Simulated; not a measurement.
## Run report: CH2BS (charge −1), single-point calculation

CH2BS, charge −1, computed with RKS wB97M-V/def2-TZVPPD.

The geometry comes from this level: PBE0-D4/def2-TZVPD.

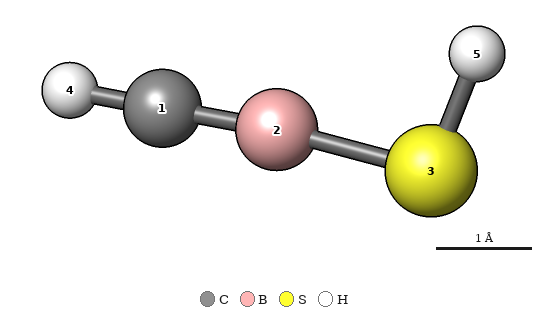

Fig. 1: The structure as given in the input (ball-and-stick view, seen at a tilt; atoms are numbered from 1 in the order of the input). Bond lengths as drawn: B–C 1.32 Å, B–S 1.81 Å, C–H 1.07 Å and H–S 1.35 Å.

## Input file
```yaml
crystal:
  periodic: [false, false, false]
  atoms:
    - {symbol: C, position_ang: [-1.341835, -0.326226, -0.021693]}
    - {symbol: B, position_ang: [-0.034623, -0.192622, 0.092637]}
    - {symbol: S, position_ang: [1.760093, -0.123694, 0.307528]}
    - {symbol: H, position_ang: [-2.403004, -0.428109, -0.117818]}
    - {symbol: H, position_ang: [2.019367, 1.070650, -0.260654]}
basis:
  gaussian: {orbitals: "def2-TZVPPD.json"}
total_charge: -1
hamiltonian: {xc: {name: wB97M-V}}
```

Machine: 2 threads of Arm Neoverse V2, 23 GiB of memory available, shared host.

Launch command:
```bash
dft run in.yaml --threads 2 --pin off --events-out ev --progress --plain --max-ram 4352MiB
```

## The program's output
```
Functional definition: wB97M-V
  name "wB97M-V"
  cite "Mardirossian & Head-Gordon, J. Chem. Phys. 144, 214110 (2016) doi:10.1063/1.4952647"
  cite "Becke, J. Chem. Phys. 107, 8554 (1997) doi:10.1063/1.475007"
  cite "Vydrov & Van Voorhis, J. Chem. Phys. 133, 244103 (2010) doi:10.1063/1.3521275"
  # Of w^i u^j: cxij and so on, Table III.
  parameter omega = 0.3/bohr
  parameter cx = 0.15
  parameter cx01 = 1.007
  parameter cx10 = 0.259
  parameter css00 = 0.443
  parameter css04 = -1.437
  parameter css10 = -4.535
  parameter css20 = -3.390
  parameter css43 = 4.278
  parameter cos00 = 1.000
  parameter cos10 = 1.358
  parameter cos20 = 2.924
  parameter cos21 = -8.812
  parameter cos60 = -1.390
  parameter cos61 = 9.142
  parameter b = 6.0
  parameter c = 0.01
  gx(w, u) = 1 - cx + cx01*u + cx10*w
  gss(w, u) = css00 + css04*u^4 + css10*w + css20*w^2 + css43*w^4*u^3
  gos(w, u) = cos00 + cos10*w + (cos20 + cos21*u)*w^2 + (cos60 + cos61*u)*w^6
  exchange = spin_sum(e_x_unif_sr(omega)*gx(b97_w, b97_u_x)) + cx*exact_x_sr(omega) + exact_x_lr(omega)
  correlation = spin_sum(e_c_pw_mod_same_spin*gss(b97_w, b97_u_same))
      + integral(e_c_pw_mod_opposite_spin*gos(b97_w_opposite, b97_u_opposite)) + vv10(b, c)
775 factors; their error is unknown
219 factors; integrals over basis functions are off by at most 4.5e-5 eV
mean field evaluation 1: about -12574.3697 eV, gradient 4.4e1 eV
mean field evaluation 2: about -12571.2583 eV, gradient 5.5e1 eV
mean field evaluation 4: about -12579.8710 eV, gradient 2.4e0 eV
mean field evaluation 8: about -12579.8906 eV, gradient 1.1e-1 eV
mean field evaluation 16: about -12579.9000 eV, gradient 2.6e-4 eV
mean field -12579.89999366 eV, -462.3027978045 hartree, gradient 7.8e-5 eV, S^2 0.000000; 0 other end points of the search recorded, 0 dependent functions left out
reference -12579.90005664 eV, -462.3028001188 hartree; 15, 15 occupied and 144, 144 virtual orbitals, 775 factors
Total energy: -12579.90005664 eV, -462.3028001188 hartree
```

## Summary

```json
{"quantity": "outcome", "value": "converged"}
{"quantity": "total energy", "value": "−12579.9001 eV"}
{"quantity": "SCF solution under orbital rotations", "value": "stable"}
{"quantity": "wall time", "value": "4.4 s (CPU time 8.6 s)"}
{"quantity": "peak memory", "value": "0.33 GiB"}
```
